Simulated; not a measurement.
## H_i (antibonding, by Br) (0) in a 60-atom cell of Li6MgBr8 (Fm-3m)

One charge state (0) of a hydrogen interstitial in Li6MgBr8 (Fm-3m), run in a cell of 60 host atoms with 1 H put in.

Method: plane-wave PAW DFT, PBEsol; relaxation and single points of a defect supercell.

## 1. The structure

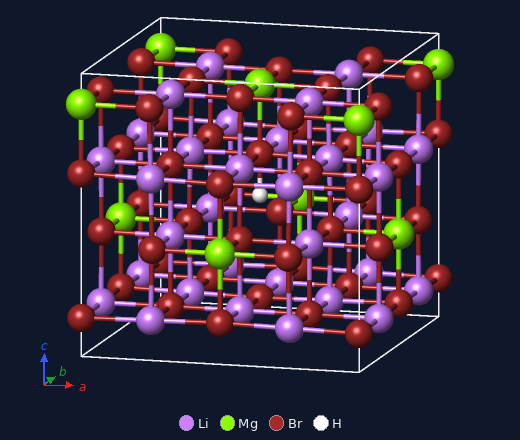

The starting structure, seen slightly off an axis (lithium purple, magnesium green, bromine red, hydrogen white). Some periodic images of atoms are drawn too.

The cell holds 61 atoms: 24 Li, 4 Mg, 32 Br and 1 H. Its edges and angles: a = 10.847 Å, b = 10.847 Å, c = 10.847 Å, α = 90.0°, β = 90.0°, γ = 90.0°. It derives from Li6MgBr8 (space group Fm-3m). Nearest the centre at fractional (0.500, 0.500, 0.609): H61 at 0.00 Å, Br52 at 1.58 Å, Br60 at 3.01 Å, Br44 at 3.01 Å, Br39 at 3.01 Å, Br46 at 3.01 Å, Li16 at 3.11 Å, Li12 at 3.11 Å.

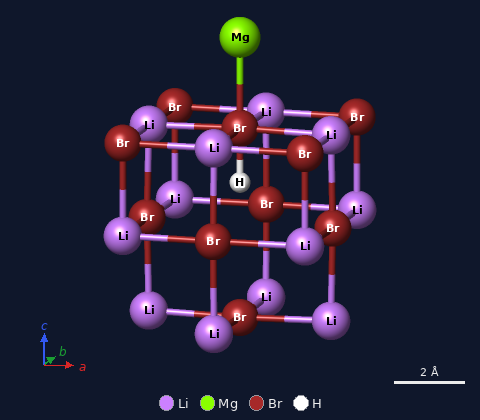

The atoms within 5 Å of the centre.

Screening for the image-charge correction: ε∞ = 3.52, ε0 = 11.03, from a response run on this crystal (DFPT, PBEsol) at that run's own cell.

The cell's shortest repeat is 10.8 Å.

The total moment is held at 1 μB.

## 2. Relaxing the atoms, PBEsol

Each atom starts 0.05 Å or so off its site in a random direction: a symmetric start keeps its symmetry, and would miss off-centre moves and Jahn–Teller distortions. Forces are taken at one point at (¼, ¼, ¼). The electron count is odd, so at least one spin is unpaired; this run locks the moment at 1 μB.

Contents of q0_M1.relax/input.yaml:

```yaml
crystal:
  lattice:
    - [10.84714592, 0.0, 0.0]
    - [0.0, 10.84714592, 0.0]
    - [0.0, 0.0, 10.84714592]
  atoms:
    - { symbol: Li, position: [0.25, 0.0, 0.25] }
    - { symbol: Li, position: [0.25, 0.5, 0.75] }
    - { symbol: Li, position: [0.75, 0.0, 0.75] }
    - { symbol: Li, position: [0.75, 0.5, 0.25] }
    - { symbol: Li, position: [0.0, 0.25, 0.25] }
    - { symbol: Li, position: [0.0, 0.75, 0.75] }
    - { symbol: Li, position: [0.5, 0.25, 0.75] }
    - { symbol: Li, position: [0.5, 0.75, 0.25] }
    - { symbol: Li, position: [0.0, 0.25, 0.75] }
    - { symbol: Li, position: [0.0, 0.75, 0.25] }
    - { symbol: Li, position: [0.5, 0.25, 0.25] }
    - { symbol: Li, position: [0.5, 0.75, 0.75] }
    - { symbol: Li, position: [0.25, 0.0, 0.75] }
    - { symbol: Li, position: [0.25, 0.5, 0.25] }
    - { symbol: Li, position: [0.75, 0.0, 0.25] }
    - { symbol: Li, position: [0.75, 0.5, 0.75] }
    - { symbol: Li, position: [0.25, 0.25, 0.0] }
    - { symbol: Li, position: [0.25, 0.75, 0.5] }
    - { symbol: Li, position: [0.75, 0.25, 0.5] }
    - { symbol: Li, position: [0.75, 0.75, 0.0] }
    - { symbol: Li, position: [0.25, 0.25, 0.5] }
    - { symbol: Li, position: [0.25, 0.75, 0.0] }
    - { symbol: Li, position: [0.75, 0.25, 0.0] }
    - { symbol: Li, position: [0.75, 0.75, 0.5] }
    - { symbol: Mg, position: [0.0, 0.0, 0.0] }
    - { symbol: Mg, position: [0.0, 0.5, 0.5] }
    - { symbol: Mg, position: [0.5, 0.0, 0.5] }
    - { symbol: Mg, position: [0.5, 0.5, 0.0] }
    - { symbol: Br, position: [0.25, 0.25, 0.25] }
    - { symbol: Br, position: [0.25, 0.75, 0.75] }
    - { symbol: Br, position: [0.75, 0.25, 0.75] }
    - { symbol: Br, position: [0.75, 0.75, 0.25] }
    - { symbol: Br, position: [0.25, 0.25, 0.75] }
    - { symbol: Br, position: [0.25, 0.75, 0.25] }
    - { symbol: Br, position: [0.75, 0.25, 0.25] }
    - { symbol: Br, position: [0.75, 0.75, 0.75] }
    - { symbol: Br, position: [0.0, 0.24494824, 0.0] }
    - { symbol: Br, position: [0.0, 0.74494824, 0.5] }
    - { symbol: Br, position: [0.5, 0.24494824, 0.5] }
    - { symbol: Br, position: [0.5, 0.74494824, 0.0] }
    - { symbol: Br, position: [0.25505176, 0.0, 0.5] }
    - { symbol: Br, position: [0.25505176, 0.5, 0.0] }
    - { symbol: Br, position: [0.75505176, 0.0, 0.0] }
    - { symbol: Br, position: [0.75505176, 0.5, 0.5] }
    - { symbol: Br, position: [0.24494824, 0.0, 0.0] }
    - { symbol: Br, position: [0.24494824, 0.5, 0.5] }
    - { symbol: Br, position: [0.74494824, 0.0, 0.5] }
    - { symbol: Br, position: [0.74494824, 0.5, 0.0] }
    - { symbol: Br, position: [0.0, 0.0, 0.75505176] }
    - { symbol: Br, position: [0.0, 0.5, 0.25505176] }
    - { symbol: Br, position: [0.5, 0.0, 0.25505176] }
    - { symbol: Br, position: [0.5, 0.5, 0.75505176] }
    - { symbol: Br, position: [0.0, 0.0, 0.24494824] }
    - { symbol: Br, position: [0.0, 0.5, 0.74494824] }
    - { symbol: Br, position: [0.5, 0.0, 0.74494824] }
    - { symbol: Br, position: [0.5, 0.5, 0.24494824] }
    - { symbol: Br, position: [0.0, 0.25505176, 0.5] }
    - { symbol: Br, position: [0.0, 0.75505176, 0.0] }
    - { symbol: Br, position: [0.5, 0.25505176, 0.0] }
    - { symbol: Br, position: [0.5, 0.75505176, 0.5] }
    - { symbol: H, position: [0.5, 0.5, 0.608986] }
  host:
    repeats: [1, 1, 1]
    atoms:
      - { symbol: Li, position: [0.25, 0.0, 0.25] }
      - { symbol: Li, position: [0.25, 0.5, 0.75] }
      # ... 58 more atoms of the perfect host
basis:
  ecutwfc: 420
  xc_grid: 2
hamiltonian:
  xc: pbesol
kpoints:
  mp_grid: { grid: [1, 1, 1], shift: [0.25, 0.25, 0.25] }
magnetization:
  spin_polarized: true
  initial_magnetization: 1
  spin_locking: { lock_magnetization: hard }
scf:
  occupations: { method: fixed }
  max_iter: 80
output:
  forces: true
  charged_corrections:
    epsilon: 3.52
    static_epsilon: 11.03
    defect_position: [0.5, 0.5, 0.608986]
relax:
  f_tol: 0.02
  max_steps: 80
  random_displacement: { amplitude: 0.05, seed: 8697 }
checkpoint:
  write: "../q0_M1.relax.run"
  compress: false
  write_wavefunctions: true
  write_every: 100000
```

Run with:

```
$ dft run input.yaml --threads 4 --pin off --max-ram 7536MiB --backend cpu --events-out ev --progress --plain --runs-dir out
```

Numbers of over 12 decimals in the logs are rounded to 6 here.

What it wrote:

```text
[... repeated set-up lines and file paths are left out, and long positions are rounded to six places ...]
Engine: dft, aarch64-unknown-linux-gnu
Pseudopotentials: kind: paw
Pseudopotential: Li, paw, valence charge 3, recommended cutoff 420 eV (normal), Li.paw
Pseudopotential: Mg, paw, valence charge 10, recommended cutoff 420 eV (normal), Mg.paw
Pseudopotential: Br, paw, valence charge 7, recommended cutoff 420 eV (normal), Br.paw
Pseudopotential: H, paw, valence charge 1, recommended cutoff 420 eV (normal), H.paw
Functional definition: PBEsol
  exchange = pbesol_x
  correlation = pbesol_c
Crystal: 61 atoms, lattice volume = 1276.281 Å³
Basis set: ecut = 420 eV, 24885 PW (Γ), exchange–correlation on 150×150×150 points (8 copies of the dense FFT grid, shifted against one another)
Bands: 230, of which v1, the nominal top of the filled ones, is band 169 counted from 1 (168 counted from 0)
Symmetry: 1 space group operations
k-points: 1
Non-local potential: Li, projectors of the file, l = 0: 3, l = 1: 2, l = 2: 1
Non-local potential: Mg, projectors of the file, l = 0: 3, l = 1: 2, l = 2: 1
Non-local potential: Br, projectors of the file, l = 0: 2, l = 1: 2, l = 2: 2
Non-local potential: H, projectors of the file, l = 0: 2, l = 1: 1
PAW form: soft (Blöchl's): semilocal exchange-correlation on the pseudo side does not see the compensation charge
PAW frozen core: Mg, regenerated for the run's functional, and the local potential with it (the file was generated under x = pbe(κ = 0.804, μ = 0.219515), c = pbe(β = 0.066725))
PAW frozen core: Br, regenerated for the run's functional, and the local potential with it (the file was generated under x = pbe(κ = 0.804, μ = 0.219515), c = pbe(β = 0.066725))
PAW one-centre angular grid: Li, 110 points (default); XC on 64 Gauss nodes
PAW one-centre angular grid: Mg, 110 points (default); XC on 64 Gauss nodes
PAW one-centre angular grid: Br, 110 points (default); XC on 64 Gauss nodes
PAW one-centre angular grid: H, 110 points (default); XC on 64 Gauss nodes
Initial density: superposition of atomic densities (chi_scale 0.1, normalization cell, long waves kept (reshape's long-wave potential 0.10 eV rms))
Starting moments: Σ|m| = 1 μB on 61 of 61 sites
Initial wavefunctions: pseudopotential atomic-orbital guess
Functional: x = pbesol(κ = 0.804, μ = 0.123457), c = pbesol(β = 0.046)
SCF iter   1: F=—  HF=-100199.641290 eV  |F-HF|=—  |Δ(HF+E_count)|=         —  Δρ=1.84e-2 (↑1.72e-2 ↓1.84e-2)  dr2=2.21e1  dr2_m=1.19e-1  M=1.000 μB ∫|m|=1.009 μB  β_m=0.30  ethr=3.10e-3  ⟨swp⟩=5.0  Hψ=1376  notcnv=0  defer=116
preconditioner: auto → Resta (q_TF=auto, 2.185 Å⁻¹)  ε∞=3.6  [insulator: Δε(μ)=1.212 eV  Ē_g=8.935 eV  n_scr=250 (ndim 8)  ℏωp=14.4 eV  f_vac=0.002  ε∞_Penn≈3.6]
spin=Collinear: Resta preconditioning applied to the charge; magnetization (m = ρ↑ − ρ↓) channel mixes plain (no charge-response kernel on spin).
SCF iter   2: F=—  HF=-100195.374352 eV  |F-HF|=—  |Δ(HF+E_count)|=    4.27e0  Δρ=1.24e-2 (↑1.17e-2 ↓1.24e-2)  dr2=9.22e0  dr2_m=8.54e-2  M=1.000 μB ∫|m|=1.014 μB  β_m=0.57  ethr=3.10e-3  ⟨swp⟩=3.0  Hψ=820  notcnv=0  defer=114
SCF iter   3: F=—  HF=-100192.677485 eV  |F-HF|=—  |Δ(HF+E_count)|=    2.70e0  Δρ=2.35e-3 (↑2.27e-3 ↓2.35e-3)  dr2=3.26e-1  dr2_m=5.80e-3  M=1.000 μB ∫|m|=1.041 μB  β_m=0.78  ethr=2.74e-3  ⟨swp⟩=3.0  Hψ=699  notcnv=0  defer=116
SCF iter   4: F=—  HF=-100192.636007 eV  |F-HF|=—  |Δ(HF+E_count)|=   4.15e-2  Δρ=5.32e-4 (↑5.32e-4 ↓3.79e-4)  dr2=1.87e-2  dr2_m=3.65e-4  M=1.000 μB ∫|m|=1.050 μB  β_m=0.80  ethr=9.68e-5  ⟨swp⟩=3.0  Hψ=833  notcnv=0  defer=119
SCF iter   5: F=—  HF=-100192.638687 eV  |F-HF|=—  |Δ(HF+E_count)|=   2.68e-3  Δρ=1.54e-4 (↑1.54e-4 ↓1.52e-4)  dr2=2.16e-3  dr2_m=6.70e-6  M=1.000 μB ∫|m|=1.051 μB  β_m=0.90  ethr=5.56e-6  ⟨swp⟩=3.5  Hψ=616  notcnv=0  defer=119
SCF iter   6: F=—  HF=-100192.638607 eV  |F-HF|=—  |Δ(HF+E_count)|=   7.94e-5  Δρ=4.10e-5 (↑4.10e-5 ↓3.56e-5)  dr2=1.42e-4  dr2_m=2.15e-6  M=1.000 μB ∫|m|=1.051 μB  β_m=0.95  ethr=6.40e-7  ⟨swp⟩=2.0  Hψ=745  notcnv=0  defer=119
SCF iter   7: F=—  HF=-100192.638755 eV  |F-HF|=—  |Δ(HF+E_count)|=   1.47e-4  Δρ=1.20e-5 (↑1.20e-5 ↓1.05e-5)  dr2=1.53e-5  dr2_m=2.28e-7  M=1.000 μB ∫|m|=1.051 μB  β_m=0.97  ethr=4.22e-8  ⟨swp⟩=2.0  Hψ=686  notcnv=0  defer=119
SCF iter   8: F=-100192.638773 eV  HF=-100192.638772 eV  |F-HF|=1.40e-6  |Δ(HF+E_count)|=   1.71e-5  Δρ=3.49e-6 (↑3.41e-6 ↓3.49e-6)  dr2=8.85e-7  dr2_m=4.34e-9  M=1.000 μB ∫|m|=1.051 μB  ethr=2.97e-9  ⟨swp⟩=4.0  Hψ=1314  notcnv=0
SCF 1 converged in 8 iterations: F = -100192.638773 eV  dr2 = 8.85e-7
  greatest PAW one-centre occupation: 1.000 electrons in one spin orbital (limit 2), on the Mg atom at site 27 (counted from 0), in its partial waves of l = 0
relax step   1: F+E_penalty+E_count = -100192.63877321 eV  Δ(F+E_penalty+E_count) = +0.000e0 eV  max|allowed force component| = 2.316e0 eV/Å  Δτ_max = 0.0000 Å  (8 SCF iters, dr2 threshold 1.00e-5 eV, accepted)
[... the SCF cycles and remarks between the steps are left out from here to the last step ...]
relax step   2: F+E_penalty+E_count = -100193.12837907 eV  Δ(F+E_penalty+E_count) = -4.896e-1 eV  max|allowed force component| = 1.175e0 eV/Å  Δτ_max = 0.1947 Å  (5 SCF iters, dr2 threshold 1.00e-4 eV, accepted)
relax step   3: F+E_penalty+E_count = -100193.30568051 eV  Δ(F+E_penalty+E_count) = -1.773e-1 eV  max|allowed force component| = 6.995e-1 eV/Å  Δτ_max = 0.1900 Å  (5 SCF iters, dr2 threshold 8.62e-5 eV, accepted)
relax step   4: F+E_penalty+E_count = -100193.42963199 eV  Δ(F+E_penalty+E_count) = -1.240e-1 eV  max|allowed force component| = 3.155e-1 eV/Å  Δτ_max = 0.1949 Å  (5 SCF iters, dr2 threshold 1.00e-4 eV, accepted)
relax step   5: F+E_penalty+E_count = -100193.48327310 eV  Δ(F+E_penalty+E_count) = -5.364e-2 eV  max|allowed force component| = 1.674e-1 eV/Å  Δτ_max = 0.2000 Å  (6 SCF iters, dr2 threshold 2.02e-5 eV, accepted)
relax step   6: F+E_penalty+E_count = -100193.50842684 eV  Δ(F+E_penalty+E_count) = -2.515e-2 eV  max|allowed force component| = 7.164e-2 eV/Å  Δτ_max = 0.2000 Å  (6 SCF iters, dr2 threshold 5.70e-6 eV, accepted)
relax step   7: F+E_penalty+E_count = -100193.51493529 eV  Δ(F+E_penalty+E_count) = -6.508e-3 eV  max|allowed force component| = 1.588e-2 eV/Å  Δτ_max = 0.1458 Å  (7 SCF iters, dr2 threshold 9.40e-7 eV, accepted)
relax step   8: F+E_penalty+E_count = -100193.51493530 eV  Δ(F+E_penalty+E_count) = -6.898e-9 eV  max|allowed force component| = 1.588e-2 eV/Å  Δτ_max = 0.0000 Å  (2 SCF iters, accepted)
SCF iter   1: F=—  HF=-100193.491125 eV  |F-HF|=—  |Δ(HF+E_count)|=         —  Δρ=6.09e-4 (↑6.09e-4 ↓5.23e-4)  dr2=1.01e-3  dr2_m=3.50e-3  M=1.000 μB ∫|m|=1.041 μB  β_m=0.30  ethr=1.56e-6  ⟨swp⟩=6.0  Hψ=1060  notcnv=0  defer=119
SCF iter   2: F=—  HF=-100193.502679 eV  |F-HF|=—  |Δ(HF+E_count)|=   1.16e-2  Δρ=4.52e-4 (↑4.52e-4 ↓3.68e-4)  dr2=3.89e-4  dr2_m=1.86e-3  M=1.000 μB ∫|m|=1.041 μB  β_m=0.65  ethr=2.99e-7  ⟨swp⟩=3.0  Hψ=744  notcnv=0  defer=119
SCF iter   3: F=—  HF=-100193.516542 eV  |F-HF|=—  |Δ(HF+E_count)|=   1.39e-2  Δρ=4.69e-5 (↑4.69e-5 ↓3.83e-5)  dr2=1.84e-5  dr2_m=1.85e-5  M=1.000 μB ∫|m|=1.040 μB  β_m=0.75  ethr=1.15e-7  ⟨swp⟩=3.5  Hψ=789  notcnv=0  defer=118
SCF iter   4: F=—  HF=-100193.515291 eV  |F-HF|=—  |Δ(HF+E_count)|=   1.25e-3  Δρ=9.94e-6 (↑9.94e-6 ↓9.76e-6)  dr2=2.60e-6  dr2_m=8.51e-7  M=1.000 μB ∫|m|=1.040 μB  β_m=0.87  ethr=5.46e-9  ⟨swp⟩=3.0  Hψ=738  notcnv=0  defer=112
SCF iter   5: F=—  HF=-100193.515295 eV  |F-HF|=—  |Δ(HF+E_count)|=   4.44e-6  Δρ=2.99e-6 (↑2.69e-6 ↓2.99e-6)  dr2=3.20e-7  dr2_m=6.22e-8  M=1.000 μB ∫|m|=1.040 μB  β_m=0.93  ethr=7.73e-10  ⟨swp⟩=2.5  Hψ=627  notcnv=0  defer=112
iter 6 did not close the SCF: its close was put off for a magnetic moment that had not settled (scf_convergence_deferred on its scf_iter line)
SCF iter   6: F=-100193.515296 eV  HF=-100193.515296 eV  |F-HF|=2.20e-9  |Δ(HF+E_count)|=   4.40e-7  Δρ=6.84e-7 (↑5.25e-7 ↓6.84e-7)  dr2=3.26e-8  dr2_m=1.92e-9  M=1.000 μB ∫|m|=1.040 μB  β_m=0.97  ethr=2.97e-11  ⟨swp⟩=5.0  Hψ=1345  notcnv=0
SCF iter   7: F=-100193.515296 eV  HF=-100193.515296 eV  |F-HF|=3.78e-10  |Δ(HF+E_count)|=   1.82e-8  Δρ=1.53e-7 (↑1.52e-7 ↓1.53e-7)  dr2=1.73e-9  dr2_m=3.58e-11  M=1.000 μB ∫|m|=1.040 μB  ethr=9.67e-12  ⟨swp⟩=2.0  Hψ=1089  notcnv=0
SCF 9 converged in 7 iterations: F = -100193.515296 eV  dr2 = 1.73e-9
relax step   9: F+E_penalty+E_count = -100193.51529555 eV  Δ(F+E_penalty+E_count) = -3.603e-4 eV  max|allowed force component| = 4.841e-3 eV/Å  Δτ_max = 0.0470 Å  (7 SCF iters, accepted)
NSCF: frozen V_eff on 1 k-points
the band table was solved once a step of the walk had ended and its energy, with any forces and stress, was formed, with the checks that follow a solve (2527 applications of the Hamiltonian). They found nothing against the state; [...]
SCF converged after 7 iterations
Stability checked in part: among states of this total moment the steps that led to this state did not find it unstable. No probe was made; neither looks for a lower state of another moment (fixed_total_moment; see scf.lower_state_search)
Magnetization: 1.0000 μB (169.0000 up, 168.0000 down)
Absolute magnetization: 1.0382 μB (∫|ρ↑−ρ↓|, with the PAW one-centre terms)
Spin contamination: 0.0020 ħ² per cell (⟨S²⟩ above its minimum at these occupations)
Per-site moments (μB) at R_I (Å): [(2.885572714284143e-6, 1.118493), (6.0687134091646454e-5, 1.117314), (2.873919714509816e-6, 1.118347), [... 58 left out ...]
Free energy (F): -100193.515296 eV
Harris-Foulkes:  -100193.515296 eV  (|F-HF|=3.78e-10)
Internal energy: -100193.515296 eV  (E = F + TS)
E sigma→0 (E₀):  -100193.515296 eV
Fermi energy:    3.665375 (↑ 3.665375, ↓ 2.355106) eV
--- Per-component energies (eV) ---
  E_band       = -3969.853868
  E_kinetic    = 5131.936913
  E_local      = -17027.307293  (includes V_loc(G=0)·N_el)
  E_nonlocal   = 1851.402617
  E_hartree    = 5342.155979
  E_xc         = -8771.696702
  E_vxc        = -3845.300880  (∫ρ·V_xc dr)
  E_paw        = -72087.829187  (= ΣΔE_a)
  E_vpaw       = -764.896504  (= ΣTr[D̂ρ^β])
  E_aug_tail   = -0.000545  (compensation charges beyond the density's cutoff)
  E_ewald      = -14635.365176
  E_core_change = 3.188100  (= ΣΔE_core)
  E_smearing   = -0.000000  (= −TS)
  E_closure    = 0.000000  (closes the sum)
  Σ components = -100193.515296   (vs F -100193.515296, Δ=0.00e0)
--- Forces (eV/Å), atoms counted from 1 ---
  atom   1  Li     0.00014079     0.00014783     0.00006826
  atom   2  Li    -0.00039624    -0.00001614     0.00015649
  [... 4 atoms left out ...]
  atom   7  Li     0.00002391    -0.00012374     0.00047379
  [... 4 atoms left out ...]
  atom  12  Li     0.00020352     0.00023054    -0.00035219
  [... 3 atoms left out ...]
  atom  16  Li     0.00018830     0.00017672    -0.00008562
  [... 22 atoms left out ...]
  atom  39  Br     0.00113837    -0.00078734     0.00062237
  [... 4 atoms left out ...]
  atom  44  Br     0.00078562     0.00056040    -0.00282289
  [... 1 atom left out ...]
  atom  46  Br    -0.00060952     0.00044020     0.00187427
  [... 5 atoms left out ...]
  atom  52  Br    -0.00456718     0.00204116     0.00329937
  [... 7 atoms left out ...]
  atom  60  Br    -0.00031618     0.00037085     0.00002600
  atom  61  H     -0.00024533    -0.00022704    -0.00053647
  max |Σ_I F_I| component: 8.20e-5 eV/Å
--- Band table (eV) ---
  k-point 0 ↑: bands = ["-71.3256", "-71.3034", "-71.3031", "-71.3031", [... 222 left out ...] "11.0990", "11.1086", "11.2030", "11.2036"]
  k-point 0 ↓: bands = ["-71.3255", "-71.3012", "-71.3008", "-71.3008", [... 222 left out ...] "11.1031", "11.1124", "11.2093", "11.2100"]
--- Relaxed structure (9 steps of the walk, 9 accepted, 0 SCFs on fresh bases) ---
  F+E_penalty+E_count = -100193.51529555 eV   max|allowed force component| = 4.841e-3 eV/Å
  atoms:
    - { symbol: Li, position: [0.249612, 0.000188, 0.251970] }
    - { symbol: Li, position: [0.249295, 0.500153, 0.752217] }
    [... 4 atoms left out ...]
    - { symbol: Li, position: [0.499583, 0.249759, 0.752189] }
    [... 4 atoms left out ...]
    - { symbol: Li, position: [0.499515, 0.750346, 0.752135] }
    [... 3 atoms left out ...]
    - { symbol: Li, position: [0.749878, 0.500108, 0.752139] }
    [... 22 atoms left out ...]
    - { symbol: Br, position: [0.499723, 0.244035, 0.502043] }
    [... 4 atoms left out ...]
    - { symbol: Br, position: [0.755693, 0.499965, 0.501790] }
    [... 1 atom left out ...]
    - { symbol: Br, position: [0.243485, 0.500308, 0.502026] }
    [... 5 atoms left out ...]
    - { symbol: Br, position: [0.499532, 0.499903, 0.757859] }
    [... 7 atoms left out ...]
    - { symbol: Br, position: [0.499412, 0.756248, 0.501713] }
    - { symbol: H, position: [0.499654, 0.500208, 0.501900] }
```

Wall time 3.5 min (4 threads of Arm Neoverse V1, shared host); peak memory 3.2 GiB; 14 min of CPU time.

The steps of the relaxation:

```
step  energy less that of the first step (eV)  largest force component (eV/Å)
   1                                   0.0000                          2.3159
   2                                  -0.4896                          1.1745
   3                                  -0.6669                          0.6995
   4                                  -0.7909                          0.3155
   5                                  -0.8445                          0.1674
   6                                  -0.8697                          0.0716
   7                                  -0.8762                          0.0159
   8                                  -0.8762                          0.0159
   9                                  -0.8765                          0.0048
```

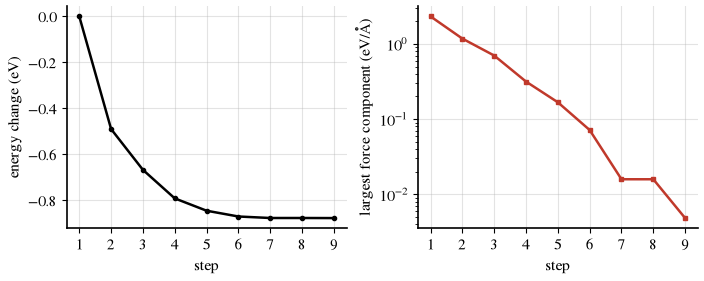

Energy and largest force along the relaxation.

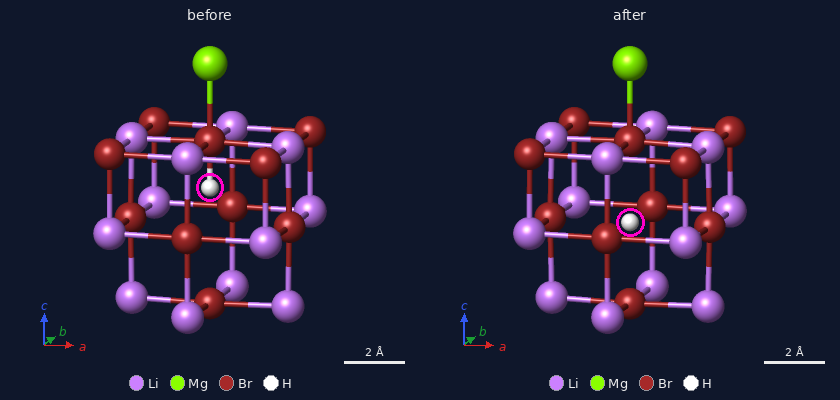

Before and after: the atoms that start within 5 Å of the centre. H61, which moves most, is ringed if it is among them.

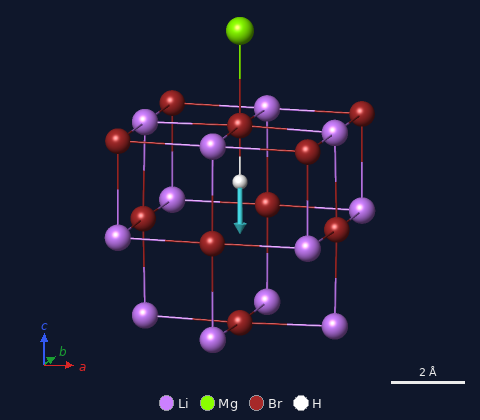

Displacements in the relaxation from the typed sites near the centre, exaggerated, the mean shift taken out; the longest in the cell stands for 1.16 Å.

The atoms that moved most (Å, from the sites as typed, ahead of the random displacement, the mean shift of all atoms taken out):

```csv
atom,dx,dy,dz,length
H61,0.001,0.001,-1.163,1.163
Br52,-0.001,-0.003,0.029,0.029
Br39,0.002,-0.011,0.021,0.024
Br46,-0.011,0.002,0.021,0.024
Br54,0.000,0.001,0.023,0.023
Br55,0.000,-0.001,0.023,0.023
Li2,-0.003,0.000,0.023,0.023
Li7,0.000,-0.004,0.022,0.023
```

The largest force component ends at 0.0048 eV/Å, within the tolerance of 0.02 eV/Å. The energy fell by 0.88 eV, counted from the randomly displaced start.

Neighbours of H61 at the end:

```
atom  distance (Å)
Br52         2.776
Br44         2.777
Br60         2.777
Br46         2.779
Br39         2.779
Br56         2.779
Li12         3.838
Li24         3.838
Li16         3.839
 Li4         3.840
Li11         3.840
 Li2         3.840
Li14         3.840
 Li8         3.840
Li21         3.840
Li19         3.841
```

(Part 1 of 2 ends here.)

[Logs are printed without paths, hosts, clocks, repeated set-up lines and the standing remarks that a program may print on its own settings, such as how far it seeks lower states.]

[Hosts, paths, dates, database ids (printed as entryN), source tags and the programs' standing remarks are cut or masked in the printed files.]

[A defect's name tells the site on which it was built; relaxed atoms can leave that site.]

[For some hosts the program warned that the k-mesh of the response run may be too coarse for force constants and the static dielectric constant; such warnings are not shown here.]
